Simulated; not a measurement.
Molecular dynamics of CCl2GeN (part 1 of 2)

The run: molecular dynamics of CCl2GeN, multiplicity 2. Method and program: UKS PBE-d3bj/6-31G*.

The geometry comes from this level: PBE0-D4/def2-TZVP.

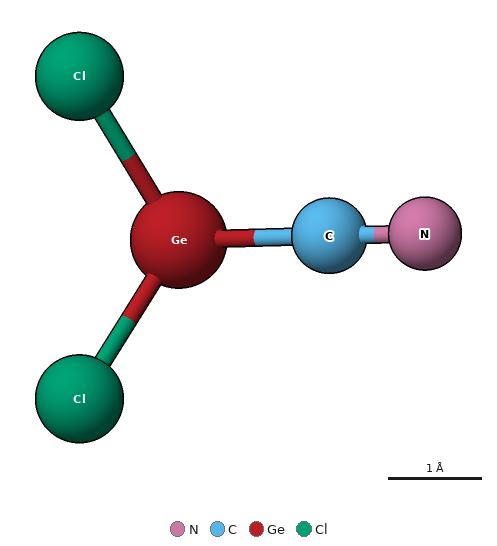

**Figure 1.** The input geometry (ball-and-stick view, seen at a tilt). Sticks mark near contacts. Bond lengths as drawn: Cl–Ge 2.13 Å, C–Ge 1.93 Å and C–N 1.15 Å.

Input:
```yaml
crystal:
  periodic: [false, false, false]
  atoms:
    - {symbol: N, position_ang: [1.425156, -1.439390, 1.265031]}
    - {symbol: C, position_ang: [0.675449, -0.725923, 0.757191]}
    - {symbol: Ge, position_ang: [-0.666442, 0.489745, 0.096383]}
    - {symbol: Cl, position_ang: [-1.754305, -0.553421, -1.415101]}
    - {symbol: Cl, position_ang: [0.369942, 2.155388, -0.744905]}
basis:
  gaussian: {orbitals: "6-31G*"}
magnetization: {spin_polarized: true, initial_magnetization: 1}
hamiltonian: {xc: {name: PBE}, dispersion: d3bj}
md: {timestep: 1 fs, n_steps: 30, ensemble: nvt_langevin, temperature: 300, initial_velocities: maxwell_boltzmann, friction: 0.01, seed: 678}
```

Launched with:
```bash
dft run in.yaml --threads 4 --pin off --events-out ev --progress --plain --max-ram 10444MiB
```

What the program printed:
```
Functional definition: PBE
  name "PBE"
  cite "Perdew, Burke & Ernzerhof, Phys. Rev. Lett. 77, 3865 (1996) doi:10.1103/PhysRevLett.77.3865"
  parent pbe
  parameter kappa = 0.804
  parameter beta = 0.06672455060314922
  exchange = pbe_x(kappa = kappa, mu = beta*pi^2/3)
  correlation = pbe_c(beta = beta)
1144 factors; their error is unknown
mean field evaluation 1: about -84055.3543 eV, gradient 3.5e1 eV
mean field evaluation 2: about -83968.4742 eV, gradient 1.2e2 eV
mean field evaluation 4: about -84059.5533 eV, gradient 1.9e1 eV
mean field evaluation 8: about -84061.0270 eV, gradient 8.4e-2 eV
mean field evaluation 16: about -84060.9911 eV, gradient 8.1e-5 eV
mean field -84060.99110855 eV, -3089.1844446531 hartree, gradient 8.1e-5 eV, S^2 0.751474; 0 other end points of the search recorded, 0 dependent functions left out
the calculation of the forces begins
reference -84060.99114071 eV, -3089.1844458350 hartree; 40, 39 occupied and 63, 64 virtual orbitals, 1144 factors
md step     0: t =     0.00 fs  T =   240.0 K  F+E_penalty+E_count = -84061.15425286 eV  E_kin = 0.155112 eV  (31 SCF iters)
these checks for a lower state are left out or cut short: starts, cluster_reference, orbital_swaps, neighbouring_geometries, increment
1144 factors; their error is unknown
mean field -84060.99885891 eV, -3089.1847294736 hartree, gradient 1.0e-5 eV, S^2 0.751471; 0 other end points of the search recorded, 0 dependent functions left out
the calculation of the forces begins
reference -84060.99889106 eV, -3089.1847306551 hartree; 40, 39 occupied and 63, 64 virtual orbitals, 1144 factors
md step     1: t =     1.00 fs  T =   225.7 K  F+E_penalty+E_count = -84061.16218594 eV  E_kin = 0.145893 eV  (37 SCF iters)
[... from here on the SCF iterations and repeated set-up lines of each step are left out, up to the last step ...]
md step     2: t =     2.00 fs  T =   220.1 K  F+E_penalty+E_count = -84061.17147276 eV  E_kin = 0.142282 eV  (37 SCF iters)
md step     3: t =     3.00 fs  T =   201.7 K  F+E_penalty+E_count = -84061.17210095 eV  E_kin = 0.130329 eV  (38 SCF iters)
md step     4: t =     4.00 fs  T =   189.4 K  F+E_penalty+E_count = -84061.16260501 eV  E_kin = 0.122397 eV  (38 SCF iters)
md step     5: t =     5.00 fs  T =   169.0 K  F+E_penalty+E_count = -84061.14916761 eV  E_kin = 0.109238 eV  (37 SCF iters)
md step     6: t =     6.00 fs  T =   111.4 K  F+E_penalty+E_count = -84061.13845914 eV  E_kin = 0.072000 eV  (37 SCF iters)
md step     7: t =     7.00 fs  T =   118.8 K  F+E_penalty+E_count = -84061.13618603 eV  E_kin = 0.076763 eV  (36 SCF iters)
md step     8: t =     8.00 fs  T =   142.8 K  F+E_penalty+E_count = -84061.14256997 eV  E_kin = 0.092295 eV  (37 SCF iters)
md step     9: t =     9.00 fs  T =   152.7 K  F+E_penalty+E_count = -84061.15109276 eV  E_kin = 0.098682 eV  (37 SCF iters)
md step    10: t =    10.00 fs  T =   161.1 K  F+E_penalty+E_count = -84061.15523369 eV  E_kin = 0.104136 eV  (37 SCF iters)
md step    11: t =    11.00 fs  T =   173.7 K  F+E_penalty+E_count = -84061.15484875 eV  E_kin = 0.112290 eV  (37 SCF iters)
md step    12: t =    12.00 fs  T =   185.3 K  F+E_penalty+E_count = -84061.15074444 eV  E_kin = 0.119764 eV  (37 SCF iters)
md step    13: t =    13.00 fs  T =   187.1 K  F+E_penalty+E_count = -84061.14588524 eV  E_kin = 0.120952 eV  (36 SCF iters)
md step    14: t =    14.00 fs  T =   176.4 K  F+E_penalty+E_count = -84061.14635265 eV  E_kin = 0.114016 eV  (37 SCF iters)
md step    15: t =    15.00 fs  T =   193.3 K  F+E_penalty+E_count = -84061.15575479 eV  E_kin = 0.124927 eV  (36 SCF iters)
md step    16: t =    16.00 fs  T =   214.7 K  F+E_penalty+E_count = -84061.16936949 eV  E_kin = 0.138743 eV  (33 SCF iters)
md step    17: t =    17.00 fs  T =   257.8 K  F+E_penalty+E_count = -84061.18078078 eV  E_kin = 0.166630 eV  (37 SCF iters)
md step    18: t =    18.00 fs  T =   289.4 K  F+E_penalty+E_count = -84061.18322874 eV  E_kin = 0.187023 eV  (37 SCF iters)
md step    19: t =    19.00 fs  T =   271.2 K  F+E_penalty+E_count = -84061.17458664 eV  E_kin = 0.175254 eV  (38 SCF iters)
md step    20: t =    20.00 fs  T =   245.8 K  F+E_penalty+E_count = -84061.16286481 eV  E_kin = 0.158837 eV  (37 SCF iters)
md step    21: t =    21.00 fs  T =   223.6 K  F+E_penalty+E_count = -84061.15598138 eV  E_kin = 0.144514 eV  (36 SCF iters)
md step    22: t =    22.00 fs  T =   222.4 K  F+E_penalty+E_count = -84061.15774983 eV  E_kin = 0.143730 eV  (37 SCF iters)
md step    23: t =    23.00 fs  T =   233.3 K  F+E_penalty+E_count = -84061.17081154 eV  E_kin = 0.150785 eV  (40 SCF iters)
md step    24: t =    24.00 fs  T =   275.7 K  F+E_penalty+E_count = -84061.18876238 eV  E_kin = 0.178164 eV  (38 SCF iters)
md step    25: t =    25.00 fs  T =   242.3 K  F+E_penalty+E_count = -84061.19870764 eV  E_kin = 0.156578 eV  (37 SCF iters)
md step    26: t =    26.00 fs  T =   238.1 K  F+E_penalty+E_count = -84061.19564596 eV  E_kin = 0.153884 eV  (38 SCF iters)
md step    27: t =    27.00 fs  T =   250.5 K  F+E_penalty+E_count = -84061.18019928 eV  E_kin = 0.161876 eV  (38 SCF iters)
md step    28: t =    28.00 fs  T =   218.6 K  F+E_penalty+E_count = -84061.15908208 eV  E_kin = 0.141299 eV  (38 SCF iters)
md step    29: t =    29.00 fs  T =   211.3 K  F+E_penalty+E_count = -84061.14599270 eV  E_kin = 0.136560 eV  (37 SCF iters)
these checks for a lower state are left out or cut short: starts, cluster_reference, orbital_swaps, neighbouring_geometries, increment
1144 factors; their error is unknown
mean field -84060.98776354 eV, -3089.1843217262 hartree, gradient 1.2e-5 eV, S^2 0.751676; 0 other end points of the search recorded, 0 dependent functions left out
the calculation of the forces begins
reference -84060.98779581 eV, -3089.1843229119 hartree; 40, 39 occupied and 63, 64 virtual orbitals, 1144 factors
1144 factors; their error is unknown
mean field evaluation 256: about -84061.0200 eV, gradient 6.6e-1 eV
mean field -84060.98776354 eV, -3089.1843217262 hartree, gradient 1.3e-5 eV, S^2 0.751676; 1 other end points of the search recorded, 0 dependent functions left out
the calculation of the forces begins
reference -84060.98779581 eV, -3089.1843229119 hartree; 40, 39 occupied and 63, 64 virtual orbitals, 1144 factors
md step    30: t =    30.00 fs  T =   215.9 K  F+E_penalty+E_count = -84061.14881780 eV  E_kin = 0.139552 eV  (34 SCF iters)
```

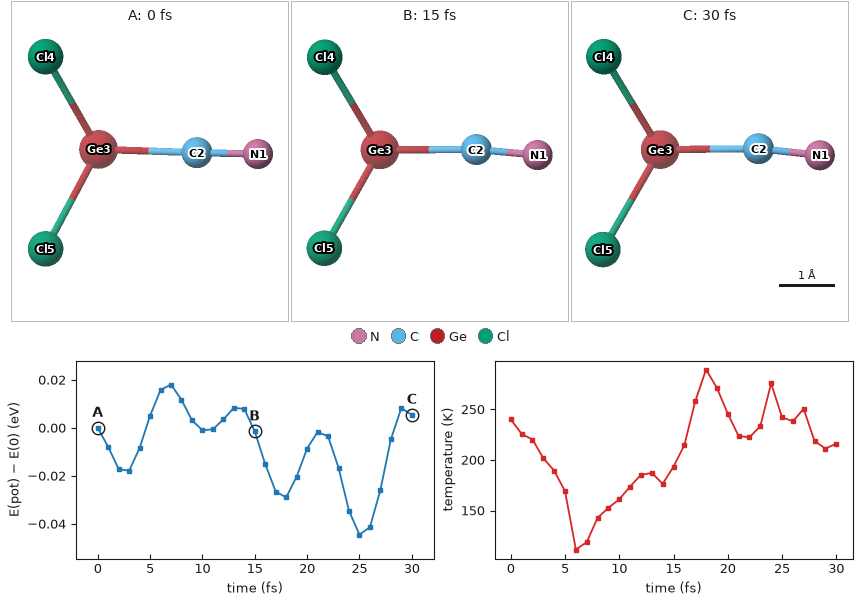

**Figure 2.** Frames of the molecular dynamics (ball-and-stick, seen on its broad side) above the curves, on which the letters mark them. The trajectory kept here has 31 frames over 30 fs. The temperature starts at 240 K, ranges from 111 to 289 K and averages 238 K over the second half. The potential energy ends 0.005 eV above its first value. After an unweighted best fit of the last frame on the first, the root-mean-square displacement is 0.06 Å.

```
Total energy: -84061.14885006 eV, -3089.1902415466 hartree
Atom 0 at     1.407601    -1.528557     1.271995 Å, force     2.138334    -1.994328     1.407590 eV/Å
Atom 1 at     0.636740    -0.862616     0.734947 Å, force    -2.207819     2.306843    -1.344066 eV/Å
Atom 2 at    -0.668523     0.495688     0.190571 Å, force     0.126658    -0.214617    -0.489888 eV/Å
Atom 3 at    -1.782121    -0.471887    -1.440154 Å, force     0.001019     0.086966     0.213841 eV/Å
Atom 4 at     0.424076     2.173847    -0.722654 Å, force    -0.058192    -0.184865     0.212523 eV/Å
Dipole moment:    -0.361199     0.285989     0.090072 e Å
```

Trajectory as extended XYZ (Å, eV, eV/Å), 31 frames, from step=0 to step=30:
```
5
Properties=species:S:1:pos:R:3:forces:R:3 step=0 time_fs=0.0 energy=-84061.15425 temperature=240.0
N     1.4252   -1.4394    1.2650    1.9575  -1.8610   1.3184
C     0.6754   -0.7259    0.7572   -1.8017   1.7243  -1.2604
Ge   -0.6664    0.4897    0.0964   -0.1647  -0.0528   0.7358
Cl   -1.7543   -0.5534   -1.4151   -0.3440  -0.3497  -0.5068
Cl    0.3699    2.1554   -0.7449    0.3529   0.5391  -0.2870
5
Properties=species:S:1:pos:R:3:forces:R:3 step=1 time_fs=1.0 energy=-84061.16219 temperature=225.7
N     1.4235   -1.4387    1.2624    1.5958  -1.5133   1.0746
C     0.6664   -0.7269    0.7534   -1.3244   1.2885  -0.9678
Ge   -0.6640    0.4885    0.0971   -0.2922   0.0193   0.6925
Cl   -1.7562   -0.5489   -1.4153   -0.3478  -0.3484  -0.5067
Cl    0.3706    2.1538   -0.7438    0.3685   0.5538  -0.2927
5
Properties=species:S:1:pos:R:3:forces:R:3 step=2 time_fs=2.0 energy=-84061.17147 temperature=220.1
N     1.4235   -1.4390    1.2609    0.9604  -0.9193   0.6533
C     0.6567   -0.7268    0.7491   -0.5562   0.5885  -0.4882
Ge   -0.6617    0.4874    0.0979   -0.4359   0.1074   0.6385
Cl   -1.7579   -0.5445   -1.4157   -0.3516  -0.3460  -0.5055
Cl    0.3709    2.1524   -0.7426    0.3833   0.5692  -0.2982
5
Properties=species:S:1:pos:R:3:forces:R:3 step=3 time_fs=3.0 energy=-84061.17210 temperature=201.7
N     1.4244   -1.4396    1.2603    0.2344  -0.2558   0.1772
C     0.6472   -0.7263    0.7441    0.3091  -0.1884   0.0510
Ge   -0.6596    0.4864    0.0989   -0.5883   0.1979   0.5755
Cl   -1.7595   -0.5404   -1.4163   -0.3532  -0.3401  -0.4997
Cl    0.3706    2.1513   -0.7413    0.3979   0.5865  -0.3040
5
Properties=species:S:1:pos:R:3:forces:R:3 step=4 time_fs=4.0 energy=-84061.16261 temperature=189.4
N     1.4250   -1.4402    1.2600   -0.3698   0.2823  -0.2156
C     0.6386   -0.7265    0.7396    1.0407  -0.8304   0.5019
Ge   -0.6575    0.4858    0.1002   -0.7329   0.2740   0.5123
Cl   -1.7607   -0.5362   -1.4173   -0.3519  -0.3315  -0.4888
Cl    0.3696    2.1505   -0.7402    0.4139   0.6055  -0.3098
5
Properties=species:S:1:pos:R:3:forces:R:3 step=5 time_fs=5.0 energy=-84061.14917 temperature=169.0
N     1.4249   -1.4409    1.2599   -0.7971   0.6518  -0.4916
C     0.6314   -0.7277    0.7359    1.5750  -1.2868   0.8266
Ge   -0.6556    0.4853    0.1021   -0.8597   0.3326   0.4514
Cl   -1.7619   -0.5318   -1.4184   -0.3469  -0.3201  -0.4724
Cl    0.3684    2.1499   -0.7391    0.4288   0.6225  -0.3140
5
Properties=species:S:1:pos:R:3:forces:R:3 step=6 time_fs=6.0 energy=-84061.13846 temperature=111.4
N     1.4239   -1.4418    1.2592   -1.0206   0.8376  -0.6354
C     0.6260   -0.7298    0.7329    1.8772  -1.5366   1.0058
Ge   -0.6539    0.4847    0.1040   -0.9551   0.3757   0.3993
Cl   -1.7630   -0.5280   -1.4195   -0.3402  -0.3087  -0.4551
Cl    0.3674    2.1495   -0.7380    0.4388   0.6320  -0.3147
5
Properties=species:S:1:pos:R:3:forces:R:3 step=7 time_fs=7.0 energy=-84061.13619 temperature=118.8
N     1.4219   -1.4432    1.2578   -0.9960   0.8033  -0.6165
C     0.6226   -0.7336    0.7314    1.8905  -1.5287   1.0020
Ge   -0.6523    0.4841    0.1058   -1.0077   0.3898   0.3635
Cl   -1.7638   -0.5247   -1.4206   -0.3317  -0.2975  -0.4371
Cl    0.3669    2.1494   -0.7372    0.4450   0.6331  -0.3120
5
Properties=species:S:1:pos:R:3:forces:R:3 step=8 time_fs=8.0 energy=-84061.14257 temperature=142.8
N     1.4192   -1.4444    1.2563   -0.7166   0.5425  -0.4317
C     0.6206   -0.7397    0.7315    1.6043  -1.2498   0.8101
Ge   -0.6510    0.4840    0.1081   -1.0179   0.3634   0.3423
Cl   -1.7644   -0.5215   -1.4218   -0.3196  -0.2841  -0.4145
Cl    0.3665    2.1494   -0.7367    0.4497   0.6280  -0.3063
```

Time and hardware: the run behind this (5 atoms in its input) took 40 s of wall time on 4 threads of AMD EPYC 7R43. The host was shared, so the time is rough. The program was a development build.
